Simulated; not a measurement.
# C₈H₂₄Ge₃: reading failed and doubtful runs

2 inputs were typed for C₈H₂₄Ge₃. Each is run as it stands; the log then has to tell whether the result can be used.

Program: an electronic-structure code, Gaussian basis. Level of theory: the settings change from run to run. These are calculated values, not measurements.

4 further runs of the same task are left out: 4 that didn't finish.

## 1. The geometry

An earlier r2SCAN-D4/def2-SVP relaxation fixed the geometry.

35 atoms, charge 0, spin multiplicity 1.

Atoms are counted from 1 here; the program's logs count them from 0.

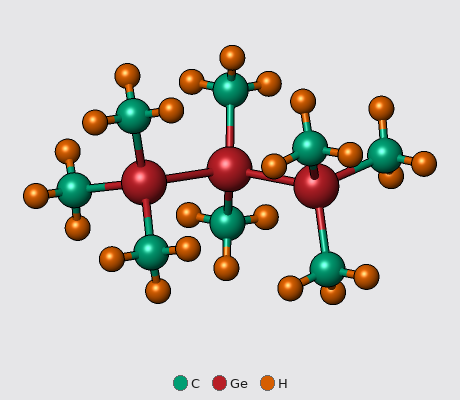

The geometry (carbon teal, germanium red, hydrogen orange).

## 2. Attempt 1

The input, in.yaml:

```yaml
crystal:
  periodic: [false, false, false]
  atoms:
    - {symbol: C, position_ang: [1.999083, -0.865638, 2.085346]}
    - {symbol: Ge, position_ang: [2.116726, -0.142129, 0.154438]}
    - {symbol: C, position_ang: [2.550165, -1.721399, -1.102550]}
    - {symbol: C, position_ang: [3.678883, 1.206759, 0.066135]}
    - {symbol: Ge, position_ang: [-0.085425, 0.953520, -0.524668]}
    - {symbol: C, position_ang: [-0.236556, 2.826524, 0.351856]}
    - {symbol: C, position_ang: [-0.127082, 1.223800, -2.580012]}
    - {symbol: Ge, position_ang: [-2.059427, -0.494113, 0.195452]}
    - {symbol: C, position_ang: [-1.700096, -2.479403, -0.246358]}
    - {symbol: C, position_ang: [-3.793696, 0.076985, -0.770892]}
    - {symbol: C, position_ang: [-2.365123, -0.329557, 2.230514]}
    - {symbol: H, position_ang: [3.010992, -1.328685, 2.403061]}
    - {symbol: H, position_ang: [1.186581, -1.684213, 2.169738]}
    - {symbol: H, position_ang: [1.738339, -0.021623, 2.831646]}
    - {symbol: H, position_ang: [1.709744, -2.514937, -1.076668]}
    - {symbol: H, position_ang: [2.669919, -1.358912, -2.194019]}
    - {symbol: H, position_ang: [3.538722, -2.229742, -0.780433]}
    - {symbol: H, position_ang: [3.805438, 1.626423, -1.003817]}
    - {symbol: H, position_ang: [3.498641, 2.095435, 0.783484]}
    - {symbol: H, position_ang: [4.669079, 0.690922, 0.371201]}
    - {symbol: H, position_ang: [-0.209523, 2.748688, 1.504835]}
    - {symbol: H, position_ang: [0.639974, 3.501031, 0.013100]}
    - {symbol: H, position_ang: [-1.227301, 3.339492, 0.046448]}
    - {symbol: H, position_ang: [-0.054976, 0.211520, -3.133394]}
    - {symbol: H, position_ang: [0.757348, 1.886852, -2.920800]}
    - {symbol: H, position_ang: [-1.111419, 1.741649, -2.897688]}
    - {symbol: H, position_ang: [-0.778706, -2.870186, 0.333011]}
    - {symbol: H, position_ang: [-2.612257, -3.127805, 0.048321]}
    - {symbol: H, position_ang: [-1.503205, -2.625965, -1.376436]}
    - {symbol: H, position_ang: [-4.056148, 1.178511, -0.536980]}
    - {symbol: H, position_ang: [-4.678394, -0.585743, -0.427773]}
    - {symbol: H, position_ang: [-3.683615, -0.032389, -1.916643]}
    - {symbol: H, position_ang: [-1.424778, -0.655615, 2.818821]}
    - {symbol: H, position_ang: [-3.248764, -1.001243, 2.558275]}
    - {symbol: H, position_ang: [-2.613143, 0.761186, 2.523449]}
basis:
  gaussian: {orbitals: def2-SVP}
hamiltonian: {xc: {name: wB97X-D}}
scf: {lower_state_search: full}
```

Run with:

```
$ dft run in.yaml --threads 4 --pin off --events-out ev --progress --plain --max-ram 6963MiB
```

The program printed:

```text
Error: YAML parse error: error: line 41 column 19: hamiltonian.xc: no functional is named "wB97X-D"; the names, which are not case-sensitive, are SVWN5, SPW92, PBE, PBE0, PBEsol, revPBE, revPBE0, RPBE, rPW86-PBE, HSE06, wPBEh, LC-wPBE, HISS, HF, BLYP, B3LYP, B3LYP5, BHLYP, CAM-B3LYP, r2SCAN, r2SCANh, r2SCAN0, r2SCAN50, B97, wB97, wB97X, wB97X-V, B97M-V, wB97M-V, B2PLYP, B2GP-PLYP, PBE0-DH, PBE-QIDH
  --> <input>:41:19
   |
39 | basis:
40 |   gaussian: {orbitals: def2-SVP}
41 | hamiltonian: {xc: {name: wB97X-D}}
   |                   ^ hamiltonian.xc: no functional is named "wB97X-D"; the names, which are not case-sensitive, are SVWN5, SPW92, PBE, PBE0, PBEsol, revPBE, revPBE0, RPBE, rPW86-PBE, HSE06, wPBEh, LC-wPBE, HISS, HF, BLYP, B3LYP, B3LYP5, BHLYP, CAM-B3LYP, r2SCAN, r2SCANh, r2SCAN0, r2SCAN50, B97, wB97, wB97X, wB97X-V, B97M-V, wB97M-V, B2PLYP, B2GP-PLYP, PBE0-DH, PBE-QIDH
42 | scf: {lower_state_search: full}
   |
```

Wall time 0.05 s (4 threads of Arm Neoverse V1, shared host).

**Diagnosis.** The program refused the input. The method's name isn't one that the program takes here. Its coordinates are also moved off the relaxed structure. To mend it, name a functional that the program knows.

## 3. Attempt 2

The input, in.yaml:

```yaml
crystal:
  periodic: [false, false, false]
  atoms:
    - {symbol: C, position_ang: [3.597830, -1.557924, 3.753081]}
    - {symbol: Ge, position_ang: [3.809556, -0.255796, 0.277949]}
    - {symbol: C, position_ang: [4.589633, -3.098070, -1.984304]}
    - {symbol: C, position_ang: [6.621032, 2.171852, 0.119026]}
    - {symbol: Ge, position_ang: [-0.153743, 1.716087, -0.944266]}
    - {symbol: C, position_ang: [-0.425739, 5.087008, 0.633250]}
    - {symbol: C, position_ang: [-0.228715, 2.202522, -4.643351]}
    - {symbol: Ge, position_ang: [-3.706434, -0.889274, 0.351763]}
    - {symbol: C, position_ang: [-3.059731, -4.462281, -0.443381]}
    - {symbol: C, position_ang: [-6.827666, 0.138552, -1.387405]}
    - {symbol: C, position_ang: [-4.256606, -0.593117, 4.014345]}
    - {symbol: H, position_ang: [5.419003, -2.391287, 4.324884]}
    - {symbol: H, position_ang: [2.135538, -3.031145, 3.904964]}
    - {symbol: H, position_ang: [3.128558, -0.038916, 5.096226]}
    - {symbol: H, position_ang: [3.077094, -4.526233, -1.937723]}
    - {symbol: H, position_ang: [4.805160, -2.445688, -3.948663]}
    - {symbol: H, position_ang: [6.368779, -4.012956, -1.404577]}
    - {symbol: H, position_ang: [6.848798, 2.927138, -1.806610]}
    - {symbol: H, position_ang: [6.296643, 3.771238, 1.410067]}
    - {symbol: H, position_ang: [8.403127, 1.243479, 0.668064]}
    - {symbol: H, position_ang: [-0.377087, 4.946924, 2.708311]}
    - {symbol: H, position_ang: [1.151787, 6.300945, 0.023577]}
    - {symbol: H, position_ang: [-2.208822, 6.010217, 0.083594]}
    - {symbol: H, position_ang: [-0.098943, 0.380681, -5.639294]}
    - {symbol: H, position_ang: [1.363030, 3.395843, -5.256679]}
    - {symbol: H, position_ang: [-2.000266, 3.134515, -5.215084]}
    - {symbol: H, position_ang: [-1.401468, -5.165588, 0.599334]}
    - {symbol: H, position_ang: [-4.701383, -5.629236, 0.086966]}
    - {symbol: H, position_ang: [-2.705378, -4.726054, -2.477227]}
    - {symbol: H, position_ang: [-7.300010, 2.121014, -0.966425]}
    - {symbol: H, position_ang: [-8.419892, -1.054185, -0.769880]}
    - {symbol: H, position_ang: [-6.629548, -0.058291, -3.449458]}
    - {symbol: H, position_ang: [-2.564231, -1.179936, 5.073144]}
    - {symbol: H, position_ang: [-5.846930, -1.801977, 4.604229]}
    - {symbol: H, position_ang: [-4.702977, 1.369937, 4.541551]}
basis:
  gaussian: {orbitals: STO-3G}
hamiltonian: {xc: {name: HF}}
correlation: {method: ccsd}
scf: {omitted_lower_state_checks: [starts]}
```

Same command.

The program printed:

```text
Functional definition: HF
  name "HF"
  cite "Fock, Z. Phys. 61, 126 (1930) doi:10.1007/BF01340294"
  parent pbe
  exchange = exact_x
  correlation = 0
these checks for a lower state are left out or cut short: starts
1306 factors; integrals over basis functions are off by at most 3.5e-5 eV
mean field evaluation 1: about -175733.2153 eV, gradient 9.3e1 eV
mean field evaluation 2: about -175733.4935 eV, gradient 9.3e1 eV
mean field evaluation 4: about -175676.3943 eV, gradient 9.8e1 eV
mean field evaluation 8: about -175586.8903 eV, gradient 1.1e2 eV
mean field evaluation 16: about -175815.7455 eV, gradient 3.6e0 eV
mean field evaluation 32: about -175814.2125 eV, gradient 5.3e0 eV
mean field evaluation 64: about -175814.6012 eV, gradient 1.1e0 eV
mean field evaluation 96: about -175815.1960 eV, gradient 1.9e0 eV
mean field evaluation 128: about -175816.2346 eV, gradient 9.8e-2 eV
mean field -175816.23799873 eV, -6461.1275739270 hartree, gradient 2.9e-6 eV, S^2 0.000000; 0 other end points of the search recorded, 0 dependent functions left out; unrestricted orbitals would lower it
mean field evaluation 160: about -175870.0045 eV, gradient 1.6e1 eV
mean field evaluation 192: about -175815.3817 eV, gradient 2.6e0 eV
mean field evaluation 224: about -175785.4296 eV, gradient 2.1e1 eV
mean field evaluation 256: about -175815.5789 eV, gradient 3.9e-1 eV
unrestricted determinant -175889.89308366 eV, -6463.8343483731 hartree, S^2 20.5953
35 core orbitals not correlated: weight in the atoms' cores, before any rotation towards them, 1.000 or more for the frozen orbitals, at most 0.000 for the correlated occupied ones
reference -175816.23799873 eV, -6461.1275739270 hartree; 49, 49 occupied and 34, 34 virtual orbitals, 1306 factors
second order -56.51237806 eV of doubles, -0.00000000 eV of singles
cycle   1  -50.91583329 eV  change    -1.3e1 eV  update   6.4e-1
cycle   2  -58.82511668 eV  change    -7.9e0 eV  update   3.7e-1
cycle   3  -63.09573420 eV  change    -4.3e0 eV  update   2.6e-1
Error: SIGTERM received: run cancelled behind 274 evaluations of the mean field
```

Run time: 2 min. Hardware: 4 threads of Arm Neoverse V1, shared host.

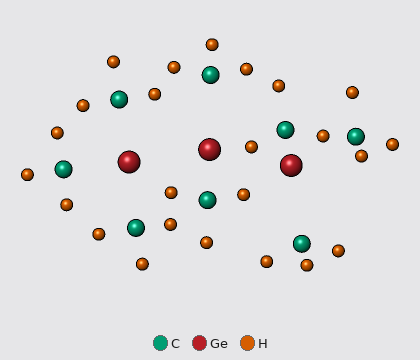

The geometry of this input.

What is wrong: Time ran out. The coordinates are in bohr but typed as ångström. The shortest distance is 2.08 Å (C7–H24), against 1.10 Å in the relaxed molecule. Fix: take the coordinates from the file in ångström.

## 4. Summary

```csv
attempt,level,ended,cause,time
1,wB97X-D/def2-SVP,refused,the method's name isn't one that the program takes here,0.05 s
2,CCSD/STO-3G,timeout,the coordinates are in bohr but typed as ångström,2 min
```

**Reading.** 1 refused, 1 timeout. A refusal costs next to no computing time.
